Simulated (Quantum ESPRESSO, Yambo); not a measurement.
# GaAs (F-43m): Bethe-Salpeter spectra with Yambo, part 2 of 3

Wanted: excitons and ε₂ of GaAs (F-43m), with cost.

Quantum ESPRESSO 7.5 and Yambo 5.3.0; PBE and many-body steps on it, plane waves. Known limits of the many-body steps: not at the basis limit; mesh may overstate the screening; screening runs away on this mesh; no spin-orbit coupling; coarse k mesh; bindings not settled in the k mesh.

So far. Step 4 (Screening and self-energy, 4×4×4 mesh, 210 bands …): The gap on the mesh goes from 0.52 eV to 1.14 eV, a correction of +0.62 eV. Step 5 (Excitons): The lowest state lies at 1.130 eV, 0.011 eV under the direct gap.

## 6. Levels from G0W0

This step: Bethe-Salpeter equation on PBE with G0W0 levels, plane waves, norm-conserving pseudopotentials.

The input, bse4.in:

```
optics
bss
bse
em1s
dipoles
rim_cut
RandQpts= 1000000
RandGvec= 1 RL
Chimod= "HARTREE"
BSKmod= "SEX"
BSEmod= "resonant"
BSSmod= "d"
BSENGexx= 30 Ry
BSENGBlk= 6 Ry
% BSEQptR
 1 | 1 |
%
% BSEBands
 20 | 26 |
%
% BEnRange
 0 | 5 | eV
%
% BDmRange
 0.1 | 0.1 | eV
%
BEnSteps= 101
% BLongDir
 1 | 0 | 0 |
%
% BndsRnXs
 1 | 109 |
%
NGsBlkXs= 6 Ry
% LongDrXs
 1 | 1 | 1 |
%
KfnQPdb= "E < ./gw1/ndb.QP"
WRbsWF
```

The run is started by

```sh
> OMP_NUM_THREADS=1 mpirun -n 4 yambo -F bse4.in -J bse4,bse3_W -C bse4 > bse4.log
```

Log:

```text
 Yambo, version 5.3.0

 [02] CORE Variables Setup
 =========================

  [... cell, symmetries and grids as in the set-up ...]

  [02.05] Energies & Occupations
  ==============================

  [X] === General ===
  [X] Electronic Temperature                        :  0.000000  0.000000 [eV K]
  [X] Bosonic    Temperature                        :  0.000000  0.000000 [eV K]
  [X] Finite Temperature mode                       : no
  [X] El. density                                   :  0.97390E+24 [cm-3]
  [X] Fermi Level                                   :  9.827511 [eV]

  [X] === Gaps and Widths ===
  [X] Conduction Band Min                           :  0.518057 [eV]
  [X] Valence Band Max                              :  0.000000 [eV]
  [X] Filled Bands                                  :  22
  [X] Empty Bands                                   :   23  210
  [X] Direct Gap                                    :  0.518057 [eV]
  [X] Direct Gap localized at k                     :  1
  [X] Indirect Gap                                  :  0.518057 [eV]
  [X] Indirect Gap between kpts                     :  1  1
  [X] Last valence band width                       :  3.339194 [eV]
  [X] 1st conduction band width                     :  4.106600 [eV]

 [03] Transferred momenta grid and indexing
 ==========================================

 IBZ Q-points                                      :   8
 BZ  Q-points                                      :   64

 K/Q-points units:
 rlu = crystal or reduced units; cc = cartesian coordinates; iku = interal k-units

 Q [1]          [rlu]:  0.000000  0.000000  0.000000
 Q [2]          [rlu]: -0.91587E-18 -0.91587E-18  0.25000
 Q [3]          [rlu]:  0.18317E-17  0.18317E-17 -0.50000
[...]
[K+QP] === Gaps and Widths ===
  [K+QP] Conduction Band Min                        :  1.141551 [eV]
  [K+QP] Valence Band Max                           : -0.123017E-4 [eV]
  [K+QP] Filled Bands                               :  22
  [K+QP] Empty Bands                                :   23  210
  [K+QP] Direct Gap                                 :  1.141563 [eV]
  [K+QP] Direct Gap localized at k                  :  1
  [K+QP] Indirect Gap                               :  1.141563 [eV]
  [K+QP] Indirect Gap between kpts                  :  1  1
  [K+QP] Last valence band width                    :  3.532074 [eV]
  [K+QP] 1st conduction band width                  :  4.222356 [eV]

  [coarse-grid] Minimum Bare Gap        [ev]:  0.518057
  [coarse-grid] Minimum Gap Correction  [ev]:  0.623506

  Eqp @ K [1]
  -184.7578 -143.6749 -128.1397 -128.1397 -128.1397  -94.3995  -94.3995  -94.3995
  -35.15057 -35.15057 -35.15057 -35.14150 -35.14150 -14.79448 -14.79448 -14.79448
   -14.7176     -14.7176     -12.7263    -0.902466E-4   0.00000    -0.123017E-4   1.14155      4.32476
[...]
Eqp @ K [2]
[...]
Eqp @ K [3]
[...]
Eqp @ K [4]
[...]
Eqp @ K [5]
[...]
[... 2 further k-points ...]
  Eqp @ K [8]
[...]
18.27676  18.79305  20.18312  21.44807  21.92350  23.47071  25.06251  25.34921
   26.80851  26.90205  27.38324  27.65796  27.80892  28.82828  34.97701  35.28474

 [06] Dipoles
 ============

  [06.01] Setup: observables and procedures
  =========================================

  [WARNING] [r,Vnl^pseudo] included in position and velocity dipoles.

  [WARNING] In case H contains other non local terms, these are neglected

 [07] Static Dielectric Matrix
 =============================

    [08.01.05.02] Main kernel loop
    ==============================

    [08.01.05.03] Wave-Function Phases
    ==================================

    [BSE] WF phases found       :  50.70685 [o/o]

   [08.01.06] BSE solver(s) @q1
   ============================

   [08.01.07] Diago Solver @q1
   ===========================

 [11] Game Over & Game summary
```

This step gave:

```
transitions in the window                                      : 768
direct gap of the transition levels                            : 1.142 eV
lowest state                                                   : 1.131 eV
first strong exciton (over a fiftieth of the strongest listed) : 1.131 eV
binding of the lowest state below the direct gap               : 0.01059 eV
Coulomb term of one mesh cell                                  : 0.02382 eV
```

The binding is 0.44 times the screened Coulomb term of one mesh cell (0.02 eV), so it is not shown settled.

The lowest state lies at 1.131 eV, 0.011 eV under the direct gap.

The ε₂ has structure finer than the step of the table below, so its rows give means over 0.25 eV, whole bins alone (the curve runs from 0 to 5 eV). Peaks (eV: height): BSE 1.150: 323, 2.600: 160, 4.550: 63.3; no electron-hole interaction 1.150: 301, 2.750: 151, 4.850: 70.8.

Field along x; broadening 0.1 eV; transition window only. Limits: finite bands, cutoff and mesh; screening runs away on this mesh; no spin-orbit coupling; coarse k mesh; exciton not shown settled in the k mesh. Table of ε₂ by photon energy; means over each step:

```tsv
photon energy (eV)	BSE	no electron-hole interaction
0.25	4.71	4.18
0.50	9.00	7.89
0.75	24.7	21.2
1.00	153	128
1.25	165	159
1.50	27.3	26.0
1.75	11.3	10.1
2.00	9.06	7.26
2.25	15.8	9.48
2.50	83.6	31.7
2.75	73.9	109
3.00	13.2	25.6
3.25	5.78	7.59
3.50	4.21	4.58
3.75	4.90	4.48
4.00	13.0	8.93
4.25	37.9	28.1
4.50	47.4	34.7
4.75	28.9	58.5
```

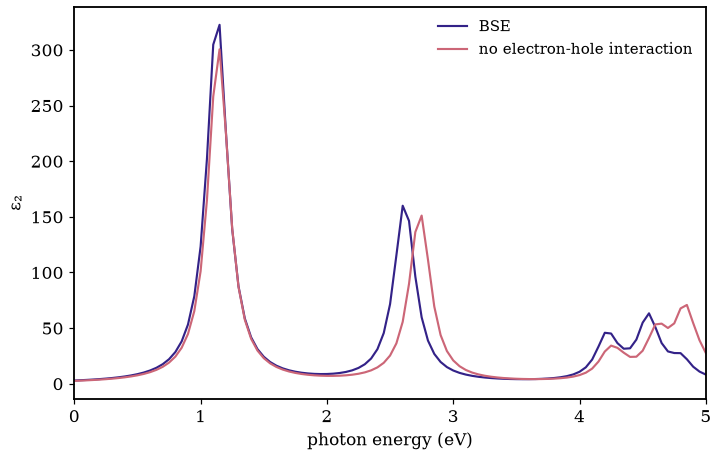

ε₂, plotted against photon energy.

## 7. Triplet (no exchange term)

This step: Bethe-Salpeter equation on PBE with a scissors shift, plane waves, norm-conserving pseudopotentials.

bse5.in, as its differences from bse4.in of step 6:

```diff
@@ -12,3 +12,3 @@
 BSSmod= "d"
-BSENGexx= 30 Ry
+BSENGexx= 1 RL
 BSENGBlk= 6 Ry
@@ -37,3 +37,5 @@
 %
-KfnQPdb= "E < ./gw1/ndb.QP"
+% KfnQP_E
+ 0.623 | 1.0 | 1.0 |
+%
 WRbsWF
```

The run is started by

```sh
> OMP_NUM_THREADS=1 mpirun -n 4 yambo -F bse5.in -J bse5,bse3_W -C bse5 > bse5.log
```

Log:

```text
 Yambo, version 5.3.0

 [02] CORE Variables Setup
 =========================

  [... cell, symmetries and grids as in the set-up ...]

  [02.05] Energies & Occupations
  ==============================

  [X] === General ===
  [X] Electronic Temperature                        :  0.000000  0.000000 [eV K]
  [X] Bosonic    Temperature                        :  0.000000  0.000000 [eV K]
  [X] Finite Temperature mode                       : no
  [X] El. density                                   :  0.97390E+24 [cm-3]
  [X] Fermi Level                                   :  9.827511 [eV]

  [X] === Gaps and Widths ===
  [X] Conduction Band Min                           :  0.518057 [eV]
  [X] Valence Band Max                              :  0.000000 [eV]
  [X] Filled Bands                                  :  22
  [X] Empty Bands                                   :   23  210
  [X] Direct Gap                                    :  0.518057 [eV]
  [X] Direct Gap localized at k                     :  1
  [X] Indirect Gap                                  :  0.518057 [eV]
  [X] Indirect Gap between kpts                     :  1  1
  [X] Last valence band width                       :  3.339194 [eV]
  [X] 1st conduction band width                     :  4.106600 [eV]

 [03] Transferred momenta grid and indexing
 ==========================================

 IBZ Q-points                                      :   8
 BZ  Q-points                                      :   64

 K/Q-points units:
 rlu = crystal or reduced units; cc = cartesian coordinates; iku = interal k-units

 Q [1]          [rlu]:  0.000000  0.000000  0.000000
 Q [2]          [rlu]: -0.91587E-18 -0.91587E-18  0.25000
 Q [3]          [rlu]:  0.18317E-17  0.18317E-17 -0.50000
[...]
[K+QP] === Gaps and Widths ===
  [K+QP] Conduction Band Min                        :  1.141057 [eV]
  [K+QP] Valence Band Max                           :  0.000000 [eV]
  [K+QP] Filled Bands                               :  22
  [K+QP] Empty Bands                                :   23  210
  [K+QP] Direct Gap                                 :  1.141057 [eV]
  [K+QP] Direct Gap localized at k                  :  1
  [K+QP] Indirect Gap                               :  1.141057 [eV]
  [K+QP] Indirect Gap between kpts                  :  1  1
  [K+QP] Last valence band width                    :  3.339194 [eV]
  [K+QP] 1st conduction band width                  :  4.106600 [eV]

  [coarse-grid] Minimum Bare Gap        [ev]:  0.518057
  [coarse-grid] Minimum Gap Correction  [ev]:  0.623000

  Eqp @ K [1]
  -184.7577 -143.6748 -128.1396 -128.1396 -128.1396  -94.3994  -94.3994  -94.3994
  -35.15048 -35.15048 -35.15048 -35.14141 -35.14141 -14.79439 -14.79439 -14.79439
   -14.717      -14.717      -12.726     -0.49097E-09 -0.12271E-09   0.0000       1.1411       4.3597
[...]
Eqp @ K [2]
[...]
Eqp @ K [3]
[...]
Eqp @ K [4]
[...]
Eqp @ K [5]
[...]
[... 2 further k-points ...]
  Eqp @ K [8]
[...]
18.45157  18.96787  20.35794  21.62289  22.09832  23.64552  25.23733  25.52402
   26.98333  27.07686  27.55805  27.83277  27.98374  29.00310  35.15183  35.45955

 [06] Dipoles
 ============

  [06.01] Setup: observables and procedures
  =========================================

  [WARNING] [r,Vnl^pseudo] included in position and velocity dipoles.

  [WARNING] In case H contains other non local terms, these are neglected

 [07] Static Dielectric Matrix
 =============================

    [08.01.05.02] Main kernel loop
    ==============================

    [08.01.05.03] Wave-Function Phases
    ==================================

    [BSE] WF phases found       :  50.70685 [o/o]

   [08.01.06] BSE solver(s) @q1
   ============================

   [08.01.07] Diago Solver @q1
   ===========================

 [11] Game Over & Game summary
```

The lowest triplet lies at 1.105 eV; without spin-orbit coupling triplets are dark, so no spectrum is read.

## 8. Beyond Tamm-Dancoff

bse6.in, as its differences from bse5.in of step 7:

```diff
@@ -10,5 +10,5 @@
 BSKmod= "SEX"
-BSEmod= "resonant"
+BSEmod= "coupling"
 BSSmod= "d"
-BSENGexx= 1 RL
+BSENGexx= 30 Ry
 BSENGBlk= 6 Ry
```

The run is started by

```sh
> OMP_NUM_THREADS=1 mpirun -n 4 yambo -F bse6.in -J bse6,bse3_W -C bse6 > bse6.log
```

Log:

```text
 Yambo, version 5.3.0

 [02] CORE Variables Setup
 =========================

  [... cell, symmetries and grids as in the set-up ...]

  [02.05] Energies & Occupations
  ==============================

  [X] === General ===
  [X] Electronic Temperature                        :  0.000000  0.000000 [eV K]
  [X] Bosonic    Temperature                        :  0.000000  0.000000 [eV K]
  [X] Finite Temperature mode                       : no
  [X] El. density                                   :  0.97390E+24 [cm-3]
[...]
=========================================

  [WARNING] [r,Vnl^pseudo] included in position and velocity dipoles.

  [WARNING] In case H contains other non local terms, these are neglected

 [07] Static Dielectric Matrix
 =============================

    [08.01.05.02] Main kernel loop
    ==============================

    [08.01.05.03] Wave-Function Phases
    ==================================

    [BSE] WF phases found       :  50.70685 [o/o]

   [08.01.06] BSE solver(s) @q1
   ============================

   [08.01.07] Diago Solver @q1
   ===========================

   [WARNING] Parallel non-herm diag not yet implemented. Switching to LK

 [11] Game Over & Game summary
```

Numbers from this step:

```
transitions in the window                                      : 768
direct gap of the transition levels                            : 1.141 eV
lowest state                                                   : 1.129 eV
first strong exciton (over a fiftieth of the strongest listed) : 1.129 eV
binding of the lowest state below the direct gap               : 0.01224 eV
Coulomb term of one mesh cell                                  : 0.02382 eV
```

The binding is 0.51 times the screened Coulomb term of one mesh cell (0.02 eV), so it is not shown settled.

The lowest state lies at 1.129 eV, 0.012 eV under the direct gap.

The ε₂ has structure finer than the step of the table below, so its rows give means over 0.25 eV, whole bins alone (the curve runs from 0 to 5 eV). Peaks (eV: height): BSE 1.150: 310, 2.650: 149, 4.300: 49.5; no electron-hole interaction 1.150: 300, 2.750: 153, 4.850: 72.4.

Field along x; broadening 0.1 eV; transition window only. Limits: finite bands, cutoff and mesh; screening runs away on this mesh; no spin-orbit coupling; coarse k mesh; exciton not shown settled in the k mesh. Table of ε₂ by photon energy; means over each step:

```tsv
photon energy (eV)	BSE	no electron-hole interaction
0.25	2.63	2.37
0.50	7.35	6.56
0.75	23.2	20.2
1.00	150	128
1.25	158	158
1.50	25.6	25.4
1.75	10.2	9.57
2.00	7.97	6.68
2.25	13.4	8.54
2.50	70.1	26.6
2.75	77.4	109
3.00	13.2	29.7
3.25	5.41	7.87
3.50	3.77	4.45
3.75	4.18	4.09
4.00	9.62	6.94
4.25	38.6	26.6
4.50	41.0	38.1
4.75	27.7	51.0
```

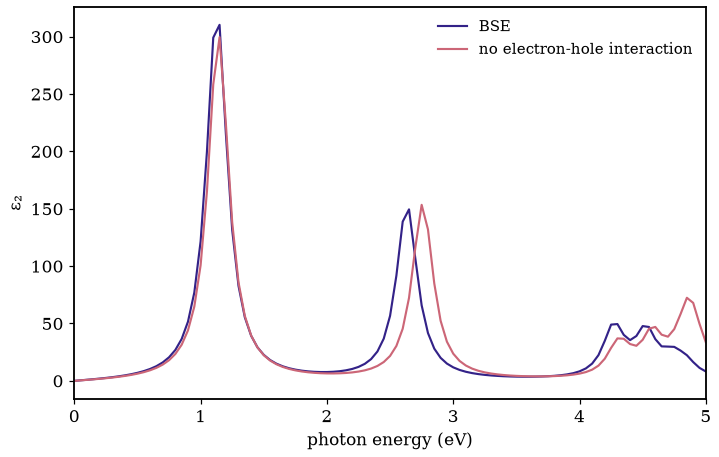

ε₂, plotted against photon energy.

## 9. Finite momentum (q 2)

The input, bse7.in:

```
optics
bss
bse
em1s
dipoles
rim_cut
RandQpts= 1000000
RandGvec= 1 RL
Chimod= "HARTREE"
BSKmod= "SEX"
BSEmod= "resonant"
BSSmod= "d"
BSENGexx= 30 Ry
BSENGBlk= 6 Ry
% BSEQptR
 2 | 2 |
%
% BSEBands
 20 | 26 |
%
% BEnRange
 0 | 4 | eV
%
% BDmRange
 0.1 | 0.1 | eV
%
BEnSteps= 81
% BLongDir
 1 | 0 | 0 |
%
% BndsRnXs
 1 | 109 |
%
NGsBlkXs= 6 Ry
% LongDrXs
 1 | 1 | 1 |
%
% KfnQP_E
 0.623 | 1.0 | 1.0 |
%
WRbsWF
```

The run is started by

```sh
> OMP_NUM_THREADS=1 mpirun -n 4 yambo -F bse7.in -J bse7,bse3_W -C bse7 > bse7.log
```

Log:

```text
 Yambo, version 5.3.0

 [02] CORE Variables Setup
 =========================

  [... cell, symmetries and grids as in the set-up ...]

  [02.05] Energies & Occupations
  ==============================

  [X] === General ===
  [X] Electronic Temperature                        :  0.000000  0.000000 [eV K]
  [X] Bosonic    Temperature                        :  0.000000  0.000000 [eV K]
  [X] Finite Temperature mode                       : no
  [X] El. density                                   :  0.97390E+24 [cm-3]
[...]
[06] Dipoles
 ============

  [06.01] Setup: observables and procedures
  =========================================

  [WARNING] [r,Vnl^pseudo] included in position and velocity dipoles.

  [WARNING] In case H contains other non local terms, these are neglected

 [07] Static Dielectric Matrix
 =============================

    [08.01.05.02] Main kernel loop
    ==============================

    [08.01.05.03] Wave-Function Phases
    ==================================

    [BSE] WF phases found       :  50.70685 [o/o]

   [08.01.06] BSE solver(s) @q2
   ============================

   [08.01.07] Diago Solver @q2
   ===========================

 [11] Game Over & Game summary
```

Numbers from this step:

```yaml
transitions_in_the_window: 768
lowest_state: 1.805 eV
first_strong_exciton_over_a_fiftieth_of_the_strongest_listed: 2.083 eV
```

The lowest state lies at 1.805 eV.

The ε₂ has structure finer than the step of the table below, so its rows give means over 0.25 eV, whole bins alone (the curve runs from 0 to 4 eV). Peaks (eV: height): BSE 3.300: 2.22, 3.750: 4.39; no electron-hole interaction 3.300: 1.30.

Longitudinal response along q; broadening 0.1 eV; transition window only; momentum transfer q number 2. Limits: finite bands, cutoff and mesh; screening runs away on this mesh; no spin-orbit coupling; coarse k mesh; exciton not shown settled in the k mesh. The ε₂ by photon energy; means over each step:

```tsv
photon energy (eV)	BSE	no electron-hole interaction
0.25	0.0421	0.0361
0.50	0.0467	0.0397
0.75	0.0522	0.0440
1.00	0.0589	0.0491
1.25	0.0676	0.0556
1.50	0.0795	0.0644
1.75	0.101	0.0810
2.00	0.183	0.148
2.25	0.176	0.134
2.50	0.178	0.130
2.75	0.252	0.172
3.00	0.515	0.313
3.25	1.70	0.970
3.50	1.39	0.820
3.75	3.54	2.02
```

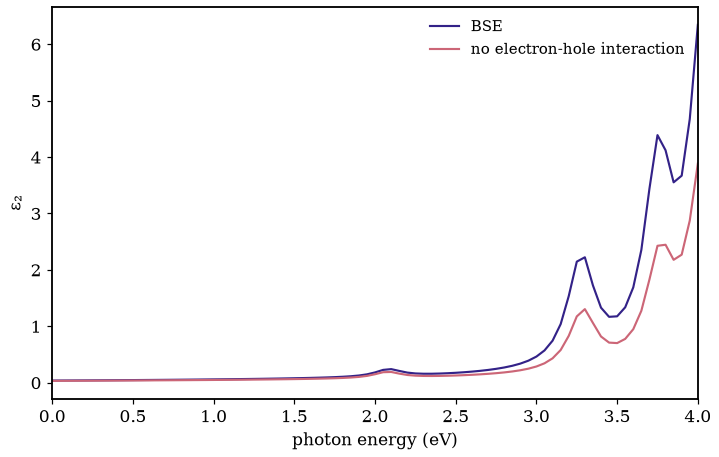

ε₂ against photon energy.

## 10. Finite momentum (q 3)

bse8.in, as its differences from bse7.in of step 9:

```diff
@@ -15,3 +15,3 @@
 % BSEQptR
- 2 | 2 |
+ 3 | 3 |
 %
```

The run is started by

```sh
> OMP_NUM_THREADS=1 mpirun -n 4 yambo -F bse8.in -J bse8,bse3_W -C bse8 > bse8.log
```

Log:

```text
 Yambo, version 5.3.0

 [02] CORE Variables Setup
 =========================

  [... cell, symmetries and grids as in the set-up ...]

  [02.05] Energies & Occupations
  ==============================

  [X] === General ===
  [X] Electronic Temperature                        :  0.000000  0.000000 [eV K]
  [X] Bosonic    Temperature                        :  0.000000  0.000000 [eV K]
  [X] Finite Temperature mode                       : no
  [X] El. density                                   :  0.97390E+24 [cm-3]
[...]
[06] Dipoles
 ============

  [06.01] Setup: observables and procedures
  =========================================

  [WARNING] [r,Vnl^pseudo] included in position and velocity dipoles.

  [WARNING] In case H contains other non local terms, these are neglected

 [07] Static Dielectric Matrix
 =============================

    [08.01.05.02] Main kernel loop
    ==============================

    [08.01.05.03] Wave-Function Phases
    ==================================

    [BSE] WF phases found       :  50.70685 [o/o]

   [08.01.06] BSE solver(s) @q3
   ============================

   [08.01.07] Diago Solver @q3
   ===========================

 [11] Game Over & Game summary
```

This step gave:

- transitions in the window: 768
- lowest state: 1.608 eV
- first strong exciton (over a fiftieth of the strongest listed): 1.631 eV

The lowest state lies at 1.608 eV.

[end of part 2 of 3]

[Paths, hosts, dates, memory and timing lines, banners, echoed tables and standing remarks are left out of the program output.]

[Logs are printed without paths, hosts, clocks, repeated set-up lines and the standing remarks that a program may print on its own settings, such as how far it seeks lower states.]

[Runs of the session that timed out or met a known fault of the program may be left out.]

[Hosts, paths, dates, database ids (printed as entryN), source tags and the programs' standing remarks are cut or masked in the printed files.]
